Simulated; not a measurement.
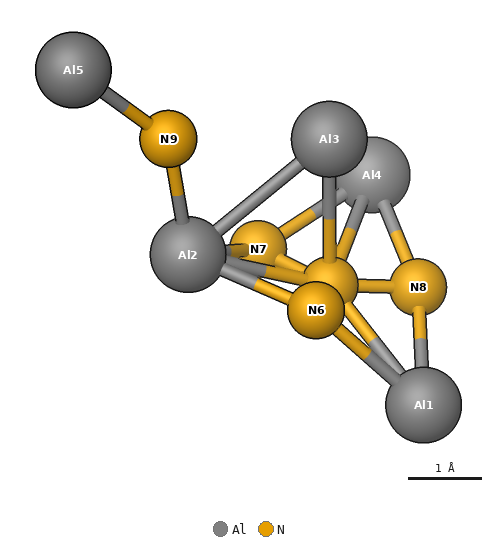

The starting structure (ball-and-stick view, seen at a tilt; atoms are numbered from 1 in the order of the input). Sticks mark near contacts. Bond lengths as drawn: Al–Al 2.53 Å, Al–N 1.84 to 2.31 Å and N–N 1.31 to 1.35 Å.

Geometry relaxation of Al5N5 (part 1 of 2)

System: Al5N5.
Method: RKS B3LYP-D4/def2-SVP.

The geometry: GFN1-xTB start. Figures and captions count atoms from 1; the log counts them from 0 in places.

## Input
```yaml
crystal:
  periodic: [false, false, false]
  atoms:
    - {symbol: Al, position_ang: [2.887470, 0.730170, 0.695000]}
    - {symbol: Al, position_ang: [-0.439800, 0.535710, -1.294440]}
    - {symbol: Al, position_ang: [-0.386330, -1.410590, 0.319080]}
    - {symbol: Al, position_ang: [-0.681470, 0.381210, 2.494810]}
    - {symbol: Al, position_ang: [-2.552120, -1.628170, -3.081300]}
    - {symbol: N, position_ang: [1.270160, 0.125140, -0.439500]}
    - {symbol: N, position_ang: [-0.544790, 1.151200, 0.558580]}
    - {symbol: N, position_ang: [1.225650, 0.442410, 1.826560]}
    - {symbol: N, position_ang: [-1.434490, -0.953370, -1.732670]}
    - {symbol: N, position_ang: [0.655720, 0.626290, 0.653870]}
basis:
  gaussian: {orbitals: def2-SVP}
hamiltonian: {xc: {name: B3LYP}, dispersion: d4}
scf: {lower_state_search: "off"}
output: {orbitals: {seedname: orbitals}}
relax: {f_tol: 0.02, max_steps: 100}
```

Launch command:
```bash
dft run in.yaml --threads 4 --pin off --events-out ev --progress --plain --max-ram 4787MiB
```

## The program's output
```
Functional definition: B3LYP
  name "B3LYP"
  cite "Stephens, Devlin, Chabalowski & Frisch, J. Phys. Chem. 98, 11623 (1994) doi:10.1021/j100096a001"
  cite "Becke, Phys. Rev. A 38, 3098 (1988) doi:10.1103/PhysRevA.38.3098"
  cite "Lee, Yang & Parr, Phys. Rev. B 37, 785 (1988) doi:10.1103/PhysRevB.37.785"
  cite "Vosko, Wilk & Nusair, Can. J. Phys. 58, 1200 (1980) doi:10.1139/p80-159"
  parameter a0 = 0.2
  parameter ax = 0.72
  parameter ac = 0.81
  exchange = (1 - a0 - ax)*slater_x + ax*b88_x + a0*exact_x
  correlation = (1 - ac)*vwn_rpa_c + ac*lyp_c
these checks for a lower state are left out or cut short: stability, starts, cluster_reference, orbital_swaps, neighbouring_geometries, increment
1634 factors; integrals over basis functions are off by at most 4.2e-4 eV
mean field evaluation 1: about -40392.6429 eV, gradient 1.0e2 eV
mean field evaluation 2: about -40214.1275 eV, gradient 2.1e2 eV
mean field evaluation 4: about -40410.9579 eV, gradient 4.6e1 eV
mean field evaluation 8: about -40417.8687 eV, gradient 2.1e0 eV
mean field evaluation 16: about -40417.9438 eV, gradient 3.1e-3 eV
mean field -40417.94376427 eV, -1485.3320370708 hartree, gradient 7.2e-6 eV, S^2 0.000000; 0 other end points of the search recorded, 0 dependent functions left out
the calculation of the forces begins
reference -40417.94404731 eV, -1485.3320474720 hartree; 50, 50 occupied and 110, 110 virtual orbitals, 1634 factors
relax step   1: F+E_penalty+E_count = -40418.95855871 eV  Δ(F+E_penalty+E_count) = +0.000e0 eV  max|allowed force component| = 2.250e0 eV/Å  Δτ_max = 0.0000 Å  (24 SCF iters, accepted)
these checks for a lower state are left out or cut short: stability, starts, cluster_reference, orbital_swaps, neighbouring_geometries, increment
1634 factors; integrals over basis functions are off by at most 3.8e-4 eV
mean field evaluation 32: about -40418.8399 eV, gradient 8.7e-3 eV
mean field -40418.83992260 eV, -1485.3649702820 hartree, gradient 7.1e-6 eV, S^2 0.000000; 0 other end points of the search recorded, 0 dependent functions left out
[... from here on the field's lines of each further geometry are left out, up to the last ...]
relax step   2: F+E_penalty+E_count = -40419.87051773 eV  Δ(F+E_penalty+E_count) = -9.120e-1 eV  max|allowed force component| = 1.288e0 eV/Å  Δτ_max = 0.1956 Å  (25 SCF iters, accepted)
relax step   3: F+E_penalty+E_count = -40420.42923686 eV  Δ(F+E_penalty+E_count) = -5.587e-1 eV  max|allowed force component| = 1.070e0 eV/Å  Δτ_max = 0.1955 Å  (25 SCF iters, accepted)
relax step   4: F+E_penalty+E_count = -40420.74397208 eV  Δ(F+E_penalty+E_count) = -3.147e-1 eV  max|allowed force component| = 6.282e-1 eV/Å  Δτ_max = 0.1905 Å  (25 SCF iters, accepted)
relax step   5: F+E_penalty+E_count = -40420.94653454 eV  Δ(F+E_penalty+E_count) = -2.026e-1 eV  max|allowed force component| = 6.493e-1 eV/Å  Δτ_max = 0.1702 Å  (29 SCF iters, accepted)
relax step   6: F+E_penalty+E_count = -40421.13263362 eV  Δ(F+E_penalty+E_count) = -1.861e-1 eV  max|allowed force component| = 4.967e-1 eV/Å  Δτ_max = 0.1960 Å  (28 SCF iters, accepted)
relax step   7: F+E_penalty+E_count = -40421.28108475 eV  Δ(F+E_penalty+E_count) = -1.485e-1 eV  max|allowed force component| = 3.321e-1 eV/Å  Δτ_max = 0.1921 Å  (25 SCF iters, accepted)
relax step   8: F+E_penalty+E_count = -40421.39271307 eV  Δ(F+E_penalty+E_count) = -1.116e-1 eV  max|allowed force component| = 2.591e-1 eV/Å  Δτ_max = 0.1935 Å  (24 SCF iters, accepted)
relax step   9: F+E_penalty+E_count = -40421.49434875 eV  Δ(F+E_penalty+E_count) = -1.016e-1 eV  max|allowed force component| = 2.907e-1 eV/Å  Δτ_max = 0.2000 Å  (25 SCF iters, accepted)
relax step  10: F+E_penalty+E_count = -40421.58076810 eV  Δ(F+E_penalty+E_count) = -8.642e-2 eV  max|allowed force component| = 3.260e-1 eV/Å  Δτ_max = 0.1919 Å  (23 SCF iters, accepted)
relax step  11: F+E_penalty+E_count = -40421.65798318 eV  Δ(F+E_penalty+E_count) = -7.722e-2 eV  max|allowed force component| = 4.494e-1 eV/Å  Δτ_max = 0.2000 Å  (24 SCF iters, accepted)
relax step  12: F+E_penalty+E_count = -40421.72866520 eV  Δ(F+E_penalty+E_count) = -7.068e-2 eV  max|allowed force component| = 2.985e-1 eV/Å  Δτ_max = 0.1950 Å  (22 SCF iters, accepted)
relax step  13: F+E_penalty+E_count = -40421.77390952 eV  Δ(F+E_penalty+E_count) = -4.524e-2 eV  max|allowed force component| = 2.859e-1 eV/Å  Δτ_max = 0.1952 Å  (23 SCF iters, accepted)
relax step  14: F+E_penalty+E_count = -40421.82662616 eV  Δ(F+E_penalty+E_count) = -5.272e-2 eV  max|allowed force component| = 9.765e-2 eV/Å  Δτ_max = 0.2000 Å  (22 SCF iters, accepted)
relax step  15: F+E_penalty+E_count = -40421.84935894 eV  Δ(F+E_penalty+E_count) = -2.273e-2 eV  max|allowed force component| = 2.277e-1 eV/Å  Δτ_max = 0.1999 Å  (24 SCF iters, accepted)
relax step  16: F+E_penalty+E_count = -40421.70173929 eV  Δ(F+E_penalty+E_count) = +1.476e-1 eV  max|allowed force component| = 1.345e0 eV/Å  Δτ_max = 0.2000 Å  (27 SCF iters, rejected (line search))
relax step  17: F+E_penalty+E_count = -40421.85890588 eV  Δ(F+E_penalty+E_count) = -9.547e-3 eV  max|allowed force component| = 1.348e-1 eV/Å  Δτ_max = 0.0999 Å  (23 SCF iters, accepted)
relax step  18: F+E_penalty+E_count = -40421.86436774 eV  Δ(F+E_penalty+E_count) = -5.462e-3 eV  max|allowed force component| = 6.768e-2 eV/Å  Δτ_max = 0.0968 Å  (25 SCF iters, accepted)
relax step  19: F+E_penalty+E_count = -40421.86767837 eV  Δ(F+E_penalty+E_count) = -3.311e-3 eV  max|allowed force component| = 1.583e-1 eV/Å  Δτ_max = 0.1478 Å  (23 SCF iters, accepted)
relax step  20: F+E_penalty+E_count = -40421.87130107 eV  Δ(F+E_penalty+E_count) = -3.623e-3 eV  max|allowed force component| = 1.101e-1 eV/Å  Δτ_max = 0.0441 Å  (23 SCF iters, accepted)
relax step  21: F+E_penalty+E_count = -40421.88017015 eV  Δ(F+E_penalty+E_count) = -8.869e-3 eV  max|allowed force component| = 1.878e-1 eV/Å  Δτ_max = 0.1951 Å  (23 SCF iters, accepted)
relax step  22: F+E_penalty+E_count = -40421.88580141 eV  Δ(F+E_penalty+E_count) = -5.631e-3 eV  max|allowed force component| = 2.387e-1 eV/Å  Δτ_max = 0.1921 Å  (23 SCF iters, accepted)
relax step  23: F+E_penalty+E_count = -40421.89138437 eV  Δ(F+E_penalty+E_count) = -5.583e-3 eV  max|allowed force component| = 2.419e-1 eV/Å  Δτ_max = 0.1257 Å  (23 SCF iters, accepted)
relax step  24: F+E_penalty+E_count = -40421.90091915 eV  Δ(F+E_penalty+E_count) = -9.535e-3 eV  max|allowed force component| = 1.121e-1 eV/Å  Δτ_max = 0.2000 Å  (22 SCF iters, accepted)
relax step  25: F+E_penalty+E_count = -40421.90947817 eV  Δ(F+E_penalty+E_count) = -8.559e-3 eV  max|allowed force component| = 2.245e-2 eV/Å  Δτ_max = 0.1224 Å  (23 SCF iters, accepted)
relax step  26: F+E_penalty+E_count = -40421.91036623 eV  Δ(F+E_penalty+E_count) = -8.881e-4 eV  max|allowed force component| = 2.381e-1 eV/Å  Δτ_max = 0.1952 Å  (23 SCF iters, accepted)
relax step  27: F+E_penalty+E_count = -40421.91410011 eV  Δ(F+E_penalty+E_count) = -3.734e-3 eV  max|allowed force component| = 5.870e-2 eV/Å  Δτ_max = 0.0272 Å  (24 SCF iters, accepted)
relax step  28: F+E_penalty+E_count = -40421.91564566 eV  Δ(F+E_penalty+E_count) = -1.546e-3 eV  max|allowed force component| = 4.057e-2 eV/Å  Δτ_max = 0.0622 Å  (23 SCF iters, accepted)
relax step  29: F+E_penalty+E_count = -40421.91533652 eV  Δ(F+E_penalty+E_count) = +3.091e-4 eV  max|allowed force component| = 2.067e-1 eV/Å  Δτ_max = 0.1956 Å  (22 SCF iters, rejected (line search))
relax step  30: F+E_penalty+E_count = -40421.91004736 eV  Δ(F+E_penalty+E_count) = +5.598e-3 eV  max|allowed force component| = 2.555e-1 eV/Å  Δτ_max = 0.0977 Å  (24 SCF iters, rejected (line search))
relax step  31: F+E_penalty+E_count = -40421.91659672 eV  Δ(F+E_penalty+E_count) = -9.511e-4 eV  max|allowed force component| = 4.326e-2 eV/Å  Δτ_max = 0.0465 Å  (22 SCF iters, accepted)
relax step  32: F+E_penalty+E_count = -40421.91771656 eV  Δ(F+E_penalty+E_count) = -1.120e-3 eV  max|allowed force component| = 5.767e-2 eV/Å  Δτ_max = 0.0979 Å  (22 SCF iters, accepted)
relax step  33: F+E_penalty+E_count = -40421.91794101 eV  Δ(F+E_penalty+E_count) = -2.245e-4 eV  max|allowed force component| = 1.417e-1 eV/Å  Δτ_max = 0.1260 Å  (23 SCF iters, accepted)
relax step  34: F+E_penalty+E_count = -40421.91883830 eV  Δ(F+E_penalty+E_count) = -8.973e-4 eV  max|allowed force component| = 5.030e-2 eV/Å  Δτ_max = 0.0256 Å  (22 SCF iters, accepted)
relax step  35: F+E_penalty+E_count = -40421.91913749 eV  Δ(F+E_penalty+E_count) = -2.992e-4 eV  max|allowed force component| = 3.095e-3 eV/Å  Δτ_max = 0.0212 Å  (24 SCF iters, accepted)
relax step  36: F+E_penalty+E_count = -40421.91932332 eV  Δ(F+E_penalty+E_count) = -1.858e-4 eV  max|allowed force component| = 1.245e-2 eV/Å  Δτ_max = 0.0454 Å  (23 SCF iters, accepted)
relax step  37: F+E_penalty+E_count = -40421.91933459 eV  Δ(F+E_penalty+E_count) = -1.127e-5 eV  max|allowed force component| = 3.135e-2 eV/Å  Δτ_max = 0.0662 Å  (23 SCF iters, accepted)
the calculation of the forces begins
reference -40420.93448804 eV, -1485.4419441419 hartree; 50, 50 occupied and 110, 110 virtual orbitals, 1632 factors
relax step  38: F+E_penalty+E_count = -40421.91942784 eV  Δ(F+E_penalty+E_count) = -9.326e-5 eV  max|allowed force component| = 2.221e-2 eV/Å  Δτ_max = 0.0171 Å  (24 SCF iters, accepted)
these checks for a lower state are left out or cut short: stability, starts, cluster_reference, orbital_swaps, neighbouring_geometries, increment
1632 factors; integrals over basis functions are off by at most 4.7e-4 eV
mean field -40420.93464089 eV, -1485.4419497591 hartree, gradient 1.3e-6 eV, S^2 0.000000; 0 other end points of the search recorded, 0 dependent functions left out
the calculation of the forces begins
reference -40420.93494125 eV, -1485.4419607972 hartree; 50, 50 occupied and 110, 110 virtual orbitals, 1632 factors
relax step  39: F+E_penalty+E_count = -40421.91945099 eV  Δ(F+E_penalty+E_count) = -2.315e-5 eV  max|allowed force component| = 1.443e-2 eV/Å  Δτ_max = 0.0067 Å  (18 SCF iters, accepted)
```

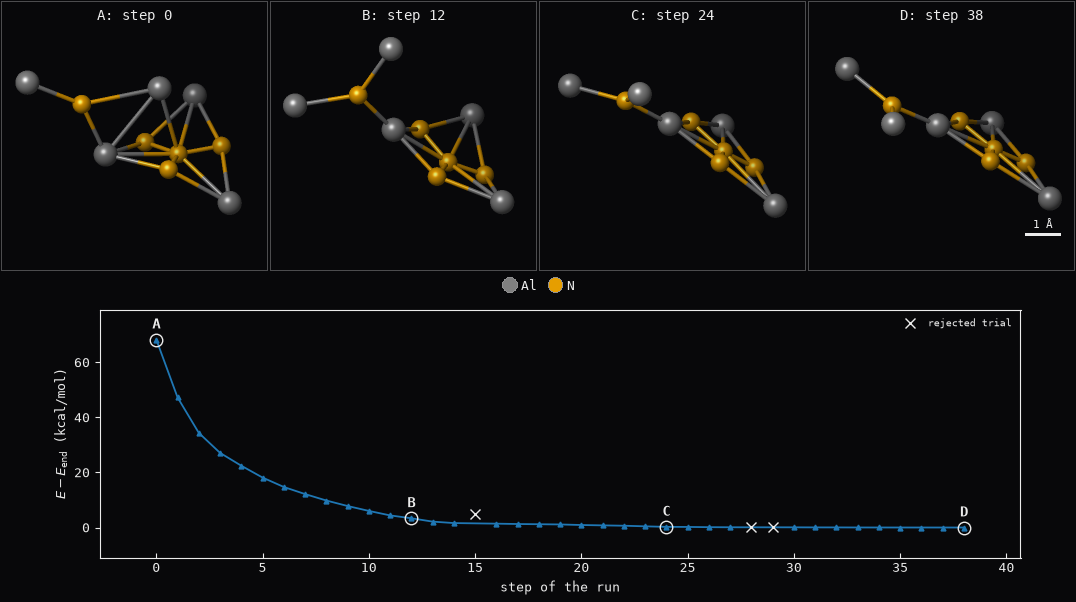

Frames of the relaxation (ball-and-stick view, seen at a tilt) above the curves, on which the letters mark them (the first geometry is step 0 here and step 1 in the log).

The B3LYP-D4/def2-SVP relaxation behind this (10 atoms in its input) took 2.3 min of wall time on 4 threads of Arm Neoverse V2. The host was shared, and the program was a development build.
